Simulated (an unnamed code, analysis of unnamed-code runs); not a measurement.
# V_Al-O_N (−1) in a 192-atom cell of AlN (P6_3mc), part 2 of 2

Wanted: the geometry of V_Al-O_N at charge −1 in AlN (P6_3mc), and the states that it brings. We take a cell of 192 host atoms with 1 site emptied and 1 O put on a site of the host.

unnamed code; plane-wave PAW DFT, PBE; relaxation and single points of a defect supercell at fixed charge in a uniform background.

So far: Set-up; Relaxing the atoms, PBE.

### Step 2. Relaxing the atoms, PBE (continued)

Level of this step: plane-wave PAW DFT, PBE; relaxation of all atoms of a defect supercell at fixed charge in a uniform background (unnamed code).

Step by step:

| step | energy less that of the first step (eV) | largest force component (eV/Å) |
| --- | --- | --- |
| 1 | 0.0000 | 2.2810 |
| 2 | -4.3668 | 1.3118 |
| 3 | -6.0706 | 0.3609 |
| 4 | -6.0893 | 0.1507 |
| 5 | -6.0959 | 0.0578 |
| 6 | -6.0966 | 0.0152 |
| 7 | -6.0966 | 0.0043 |

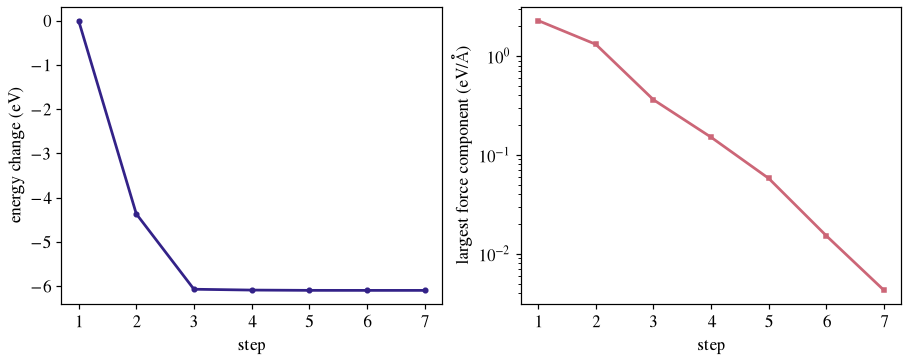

Energy and largest force along the relaxation.

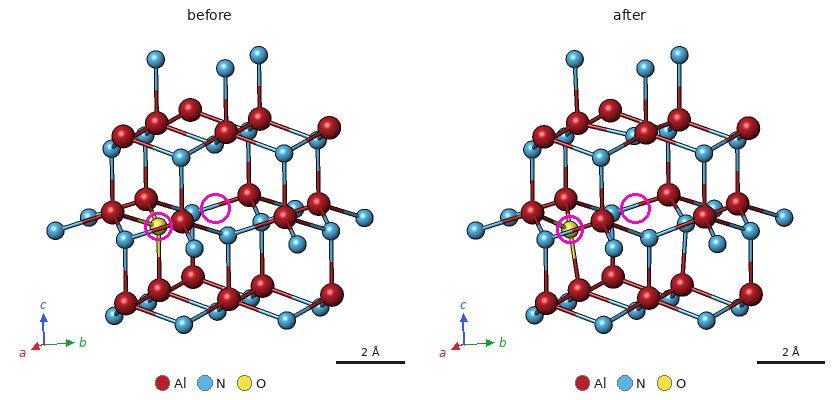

Before and after: the atoms that start within 5 Å of the centre. O55, which moves most, is ringed if it is among them. A ring with no atom in it marks the empty centre.

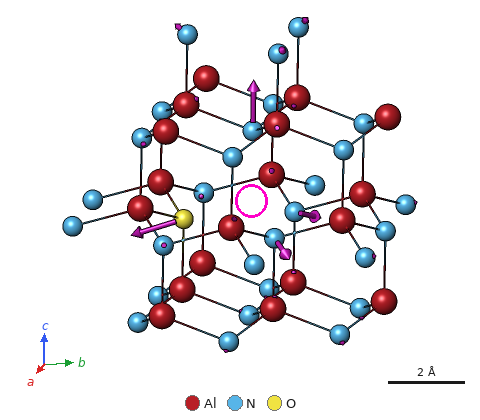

Displacements in the relaxation from the typed sites near the centre, exaggerated; the longest in the cell stands for 0.29 Å. A ring marks the centre wherever it is empty.

The atoms that moved most (Å, from the sites as typed, ahead of the random displacement):

| atom | dx | dy | dz | length |
| --- | --- | --- | --- | --- |
| O55 | 0.000 | -0.274 | -0.103 | 0.293 |
| N67 | 0.000 | -0.001 | 0.266 | 0.266 |
| N114 | 0.165 | 0.103 | -0.062 | 0.204 |
| N66 | -0.165 | 0.103 | -0.062 | 0.204 |
| Al68 | 0.000 | 0.005 | -0.092 | 0.092 |
| N59 | 0.000 | -0.040 | 0.032 | 0.051 |
| N118 | 0.034 | 0.022 | 0.023 | 0.047 |
| N70 | -0.033 | 0.022 | 0.023 | 0.046 |

The largest force component ends at 0.0043 eV/Å, within the tolerance of 0.01 eV/Å. The energy fell by 6.10 eV, counted from the randomly displaced start.

Neighbours of the ideal centre at the end:

| atom | distance (Å) |
| --- | --- |
| N66 | 2.106 |
| N114 | 2.108 |
| N67 | 2.182 |
| O55 | 2.193 |
| Al62 | 3.073 |
| Al109 | 3.074 |
| Al65 | 3.076 |
| Al113 | 3.078 |
| Al54 | 3.091 |
| N64 | 3.093 |
| Al50 | 3.102 |
| Al17 | 3.110 |
| Al112 | 3.112 |
| Al76 | 3.123 |
| Al124 | 3.124 |

### Step 3. Single point

This run also reports how far each state near the gap is spread, and the spin density at the nuclei.

Contents of qm1_M1.point/input.yaml:

```yaml
crystal:
  checkpoint: "../qm1_M1.relax_smeared.run"
  host: checkpoint
total_charge: -1
basis:
  ecutwfc: 420
  xc_grid: 2
hamiltonian:
  xc: pbe
kpoints:
  mp_grid: { grid: [1, 1, 1] }
magnetization:
  spin_polarized: true
  initial_magnetization: 1
  spin_locking: { lock_magnetization: hard }
scf:
  occupations: { method: fermi_dirac, width: 0.01 }
  max_iter: 80
output:
  forces: true
  eigenvalues: true
  charged_corrections:
    epsilon: [4.48, 4.48, 4.7]
    static_epsilon: [8.29, 8.29, 9.84]
    defect_position: [0.416667, 0.333333, 0.499]
  eigenstates: { localisation: true }
  populations: true
  efg: {}
  band_densities: [{ bands: [v1, v1] }, { bands: [c1, c1] }]
  write_density: true
  write_potential: true
  volumetric_format: npy
  elf: true
checkpoint:
  read: "../qm1_M1.relax_smeared.run"
  write: "../qm1_M1.point.run"
  compress: false
  write_wavefunctions: false
  write_every: 100000
```

Command:

```bash
$ dft run input.yaml --threads 4 --pin off --max-ram 18841MiB --backend cpu --events-out ev --progress --plain --runs-dir out
```

Numbers of over 12 decimals in the logs are rounded to 6 here.

Log:

```text
[...]
crystal.checkpoint: the structure is that of <dir>, a `relax` run, at its step 7: its result, under pbe at a charge of -1 e; 191 atoms read, 0 with a starting moment; crystal.structure_sha256 for this input is
[...]
Crystal: 191 atoms, lattice volume = 2043.865 Å³
Basis set: ecut = 420 eV, 39903 PW (Γ), exchange–correlation on 180×180×216 points (8 copies of the dense FFT grid, shifted against one another)
Bands: 575, of which v1, the nominal top of the filled ones, is band 384 counted from 1 (383 counted from 0)
Symmetry: 1 space group operations
[...]
k-points: 1
[...]
Stability of the state it starts from, as read at its close in the collinear treatment: not read negative (Ritz values of 1 − χ₀K, real part plus size of imaginary part, from 1.1 to 1.4, by its mixing steps under no symmetry); [...]
Starting moments: Σ|m| = 1 μB on 191 of 191 sites; this step starts from the density that it was given
[...]
SCF iter   1: F=—  HF=-88358.336353 eV  |F-HF|=—  |Δ(HF+E_count)|=         —  Δρ=3.15e-7 (↑8.29e-8 ↓3.15e-7)  dr2=4.56e-9  dr2_m=4.25e-10  M=1.000 μB ∫|m|=1.092 μB  β_m=0.30  ethr=1.88e-12  ⟨swp⟩=3.0  Hψ=2654  notcnv=0
[...]
SCF iter   3: F=-88358.336353 eV  HF=-88358.336353 eV  |F-HF|=2.91e-10  |Δ(HF+E_count)|=   1.54e-9  Δρ=1.01e-7 (↑4.99e-8 ↓1.01e-7)  dr2=5.52e-10  dr2_m=4.16e-11  M=1.000 μB ∫|m|=1.092 μB  ethr=1.00e-12  ⟨swp⟩=6.0  Hψ=4049  notcnv=0
SCF 1 converged in 3 iterations: F = -88358.336353 eV  dr2 = 5.52e-10
[...]
SCF converged after 3 iterations
[...]
Magnetization: 1.0000 μB (384.0000 up, 383.0000 down)
Absolute magnetization: 1.0945 μB (∫|ρ↑−ρ↓|, with the PAW one-centre terms)
[...]
Per-site moments (μB) at R_I (Å): [(-4.572190062473689e-7, 0.784299), (-3.3453788370613535e-6, 0.781381), (0.000636701, 0.783947), [... 188 left out ...]
Free energy (F): -88358.336353 eV
[...]
Internal energy: -88358.325464 eV  (E = F + TS)
E sigma→0 (E₀):  -88358.330908 eV
Entropy (-TS):   -0.010889 eV (-0.057 meV/atom)
Fermi energy:    7.965329 (↑ 9.252601, ↓ 7.965329) eV
[...]
--- Forces (eV/Å), atoms counted from 1 ---
  atom   1  Al     0.00053651    -0.00005613    -0.00049005
  atom   2  Al     0.00000775    -0.00092894    -0.00036349
  [... 51 atoms left out ...]
  atom  54  Al     0.00040623    -0.00145773     0.00001606
  atom  55  O     -0.00050895     0.00051381     0.00012463
  [... 6 atoms left out ...]
  atom  62  Al     0.00167784    -0.00087630    -0.00430151
  [... 1 atom left out ...]
  atom  64  N     -0.00159031     0.00044391     0.00025274
  atom  65  Al    -0.00024457     0.00032009     0.00091124
  atom  66  N      0.00007149    -0.00055591     0.00160350
  atom  67  N     -0.00187536     0.00049279     0.00143410
  [... 41 atoms left out ...]
  atom 109  Al     0.00137028     0.00044016     0.00367770
  [... 3 atoms left out ...]
  atom 113  Al     0.00132391     0.00059992    -0.00093026
  atom 114  N     -0.00053965    -0.00030310    -0.00002750
  [... 77 atoms left out ...]
  max |Σ_I F_I| component: 5.70e-4 eV/Å
--- PAW observables at the nuclei: V_zz in 10²¹ V/m², potentials from the cell's mean, atoms counted from 1 ---
  [... 106 lines on atoms farther from the defect left out ...]
  atom  54  Al V_zz =    -2.375472   η = 0.1658   by run symmetry: allowed
            electrostatic potential = -1231.281746 V   contact ρ = 10081.499167 e/Å³   contact ρ_s (e/Å³): all electrons -0.027399, valence -0.027761
  atom  55  O  V_zz =    -6.081174   η = 0.0258   by run symmetry: allowed
[...]
atom  62  Al V_zz =    -1.377480   η = 0.2292   by run symmetry: allowed
[...]
atom  64  N  V_zz =    +0.314629   η = 0.7557   by run symmetry: allowed
[...]
atom  65  Al V_zz =    -2.404258   η = 0.5438   by run symmetry: allowed
[...]
atom  66  N  V_zz =    +3.224911   η = 0.1454   by run symmetry: allowed
[...]
atom  67  N  V_zz =    +0.456603   η = 0.1870   by run symmetry: allowed
[...]
atom 109  Al V_zz =    -1.359382   η = 0.2317   by run symmetry: allowed
[...]
atom 113  Al V_zz =    -2.403861   η = 0.5395   by run symmetry: allowed
[...]
atom 114  N  V_zz =    +3.303232   η = 0.1421   by run symmetry: allowed
[...]
F Makov-Payne    = n/a  (the rows are of the electrons' constant alone; dft place-levels tells what screens the charge)
[...]
--- Band table (eV) ---
[...]
--- Löwdin populations: 191 sites ---
  site symbol       q [e]    m [muB]
     0     Al      1.9103    -0.0000
     1     Al      1.9131    -0.0000
  [... 51 atoms left out ...]
    53     Al      1.9113    -0.0020
    54      O      6.8098     0.0003
  [... 6 atoms left out ...]
    61     Al      1.9101    -0.0051
  [... 1 atom left out ...]
    63      N      6.0310     0.0068
    64     Al      1.9038    -0.0030
    65      N      5.9252     0.3597
    66      N      6.0118     0.1377
  [... 41 atoms left out ...]
   108     Al      1.9100    -0.0051
  [... 3 atoms left out ...]
   112     Al      1.9038    -0.0031
   113      N      5.9227     0.3655
  [... 77 atoms left out ...]
  spilling = 0.008049 (of n_electrons = 767.000000)
--- Band densities, each state counted as filled ---
  window                                       electrons  max residual (eV)  cut levels
  bands: [v1, v1]                    1.000000 + 1.000000             1.5e-8           0
  bands: [c1, c1]                    1.000000 + 1.000000             1.5e-6           0
```

Run time: 84 s. Hardware: 4 threads of Arm Neoverse V2, shared host; peak memory 5.5 GiB.

In the SCF lines HF is the Harris–Foulkes energy and dr2 the Hartree energy of the density residual, in eV; the loop may stop once dr2 is under the threshold and the program's other checks hold. Hψ counts applications of the Hamiltonian.

States next to the filling edge at the first k-point, on the run's own zero (eigenstates.tsv). The participation number counts the atoms that a state is spread over, of 191; bands count from 0.

| spin | band | energy (eV) | occupation | participation | largest share on | share |
| --- | --- | --- | --- | --- | --- | --- |
| down | 377 | 6.570 | 1.00 | 61.2 | N67 | 0.06 |
| down | 378 | 6.672 | 1.00 | 40.9 | N67 | 0.10 |
| down | 379 | 6.673 | 1.00 | 68.4 | N67 | 0.05 |
| down | 380 | 6.831 | 1.00 | 109.5 | N66 | 0.02 |
| down | 381 | 7.266 | 1.00 | 7.9 | N66 | 0.21 |
| down | 382 | 7.954 | 0.77 | 4.1 | N67 | 0.46 |
| down | 383 | 7.977 | 0.23 | 4.0 | N114 | 0.36 |
| down | 384 | 10.886 | 0.00 | 186.8 | O55 | 0.01 |
| down | 385 | 11.727 | 0.00 | 153.6 | Al50 | 0.01 |
| down | 386 | 11.755 | 0.00 | 155.2 | Al164 | 0.01 |
| down | 387 | 11.771 | 0.00 | 163.9 | Al37 | 0.01 |
| up | 378 | 6.633 | 1.00 | 71.9 | N114 | 0.04 |
| up | 379 | 6.649 | 1.00 | 51.3 | N67 | 0.08 |
| up | 380 | 6.817 | 1.00 | 103.3 | N114 | 0.03 |
| up | 381 | 6.833 | 1.00 | 12.2 | N114 | 0.19 |
| up | 382 | 7.289 | 1.00 | 4.6 | N66 | 0.33 |
| up | 383 | 7.623 | 1.00 | 3.1 | N67 | 0.56 |
| up | 384 | 10.882 | 0.00 | 186.9 | O55 | 0.01 |
| up | 385 | 11.727 | 0.00 | 153.6 | Al50 | 0.01 |
| up | 386 | 11.753 | 0.00 | 155.3 | Al164 | 0.01 |
| up | 387 | 11.771 | 0.00 | 162.7 | Al37 | 0.01 |
| up | 388 | 11.779 | 0.00 | 162.0 | Al34 | 0.01 |

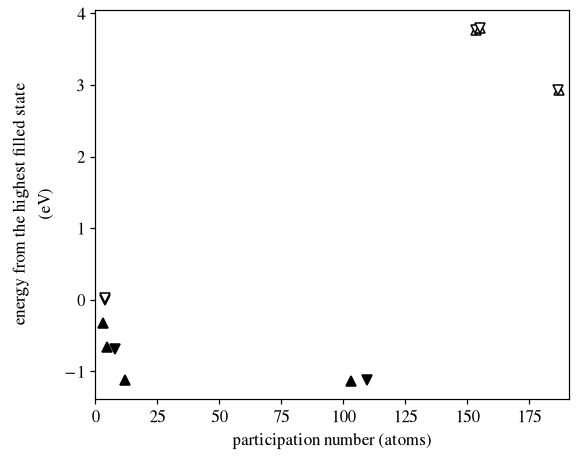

States next to the filling edge at the first k-point: energy against spread. Filled marks are occupied, open marks empty; triangles up and down are the spins.

Valence electrons by atom (Löwdin), nearest atoms first, with the excess over far atoms of the same element, which can also hold differences between inequivalent host sites (the log counts sites from 0):

| atom | distance from the centre (Å) | electrons | excess |
| --- | --- | --- | --- |
| N66 | 2.11 | 5.925 | -0.107 |
| N114 | 2.11 | 5.923 | -0.109 |
| N67 | 2.18 | 6.012 | -0.020 |
| O55 | 2.19 | 6.810 | - |
| Al62 | 3.07 | 1.910 | 0.000 |
| Al109 | 3.07 | 1.910 | -0.001 |
| Al65 | 3.08 | 1.904 | -0.007 |
| Al113 | 3.08 | 1.904 | -0.007 |

The largest moments in the atoms' spheres: N114 0.24, N66 0.23, N67 0.09, N162 0.03, N19 0.03, N174 0.01 μB.

Contact couplings A = (2/3) μ0 ge μB gN μN ρs / (2S h), for each element's most abundant magnetic isotope:

| atom | isotope | distance from the centre (Å) | contact spin density (e/Å³) | A (MHz) |
| --- | --- | --- | --- | --- |
| N114 | 14N | 2.11 | 0.276 | 13.2 |
| N66 | 14N | 2.11 | 0.272 | 13.0 |
| Al112 | 27Al | 3.11 | -0.0738 | -12.7 |
| Al17 | 27Al | 3.11 | -0.0726 | -12.5 |
| Al124 | 27Al | 3.12 | -0.0705 | -12.2 |
| Al76 | 27Al | 3.12 | -0.0694 | -12.0 |
| Al109 | 27Al | 3.07 | -0.0626 | -10.8 |
| Al62 | 27Al | 3.07 | -0.0617 | -10.7 |
| Al160 | 27Al | 6.26 | -0.0293 | -5.1 |
| Al54 | 27Al | 3.09 | -0.0274 | -4.7 |

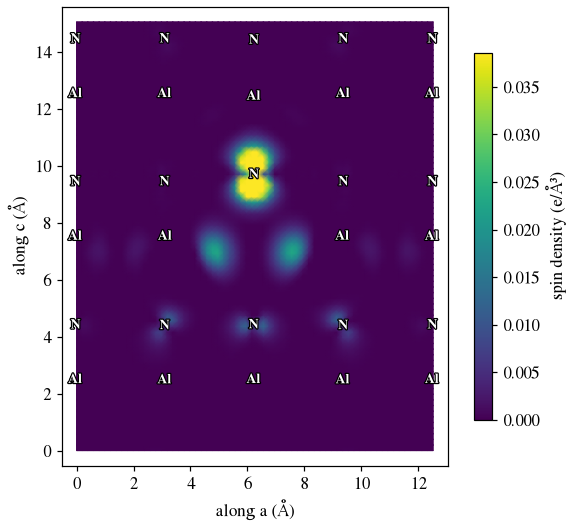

Spin density in the ac plane at fractional y = 0.333, through the centre, with atoms of Al and N within 0.45 Å of it.

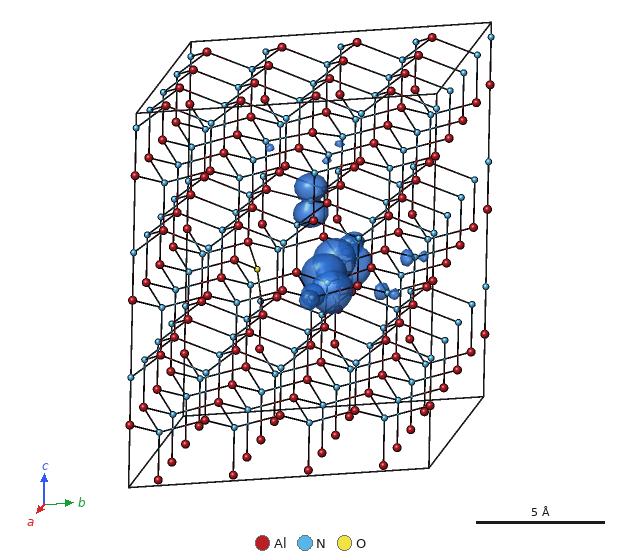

Surface of spin density = 0.015 e/Å³, which holds about 70 % of the integral of its size.

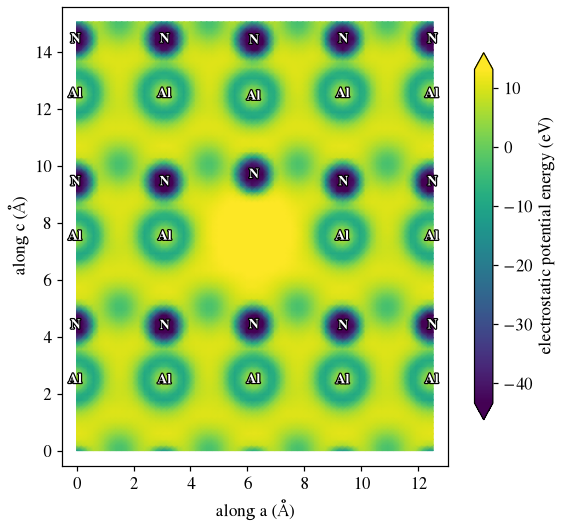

Electrostatic potential energy in the ac plane at fractional y = 0.333, through the centre, with atoms of Al and N within 0.45 Å of it. With pseudopotentials it is smooth inside the atoms' cores, unlike the true potential.

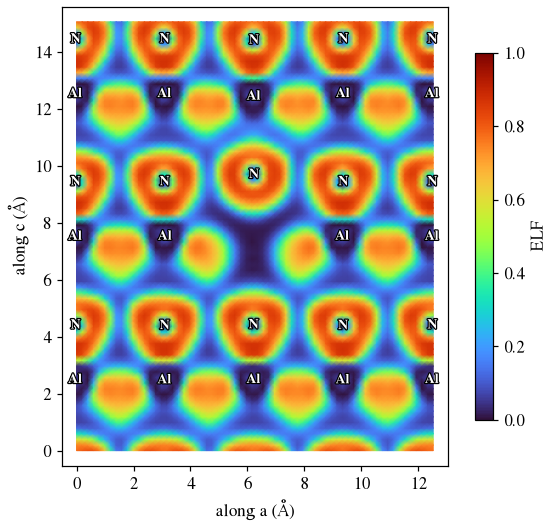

ELF in the ac plane at fractional y = 0.333, through the centre, with atoms of Al and N within 0.45 Å of it. It is the smooth field of the valence electrons, not physical close to the nuclei.

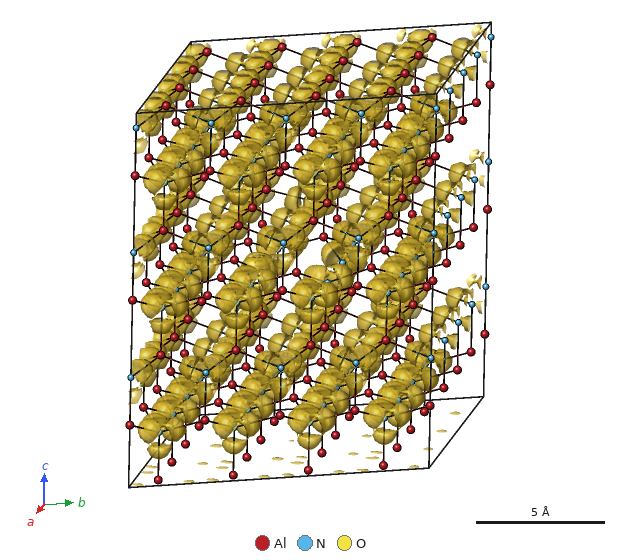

Surface of ELF = 0.82.

From the caveats of place-levels on the PBE run of this state at the zone centre alone, each cut to its opening words:

- charge −1 (1 μB): it parts from the run at its places by a charge that spreads by about 2.8 Å along one vector (2.6 Å or more is wide), by its potential at epsilon [4.48, 4.48, [...]
- charge −1 (1 μB): its only k-point is the zone centre, where a defect's energies can be off by tenths of an eV or more

### Step 4. Summary of results

- charge: −1
- total moment: 1.00 μB, locked in the input
- energy gained in the first finished relaxation of this state as set up: 6.10 eV, from the randomly displaced start
- largest displacement from the ideal sites: 0.29 Å
- atoms nearest to the centre: N 2.11, N 2.11, N 2.18, O 2.19, Al 3.07, Al 3.07, Al 3.08, Al 3.08, Al 3.09, N 3.09, Al 3.10, Al 3.11, Al 3.11, Al 3.12 Å
- states at the filling edge: filled in part
- largest moment in an atom's sphere: 0.24 μB on N114; 1 other comes within a tenth of that

What this shows: At charge −1 the cell relaxes by 6.10 eV from its start (a figure that depends in part on that start) in its first finished relaxation; after the last one (PBE) atoms stand up to 0.29 Å from the ideal sites. place-levels (PBE) holds charge −1 at 1 μB. The energy fell by 6.097 eV from the randomly displaced start; against the sites as typed, O55 ends farthest off, by 0.29 Å. Against a neutral run at the same places, place-levels reads the difference in charge as wide (2.78 Å where it is widest against the cell, wide from 2.61 Å); the carrier so read can be that of either run. Under PBE at the zone centre alone, some levels at the filling edge are filled in part, under a smearing of 0.01 eV. Limits: sampling at the zone centre alone can move energies of charged and open-shell states by tenths of an eV or more in cells of this size; PBE makes the gap too small and tends to spread out bound carriers.

[Logs are printed without paths, hosts, clocks, repeated set-up lines and the standing remarks that a program may print on its own settings, such as how far it seeks lower states.]

[Hosts, paths, dates, database ids (printed as entryN), source tags and the programs' standing remarks are cut or masked in the printed files.]

[A defect's name tells the site on which it was built; relaxed atoms can leave that site.]

[For some hosts the program warned that the k-mesh of the response run may be too coarse for force constants and the static dielectric constant; such warnings are not shown here.]
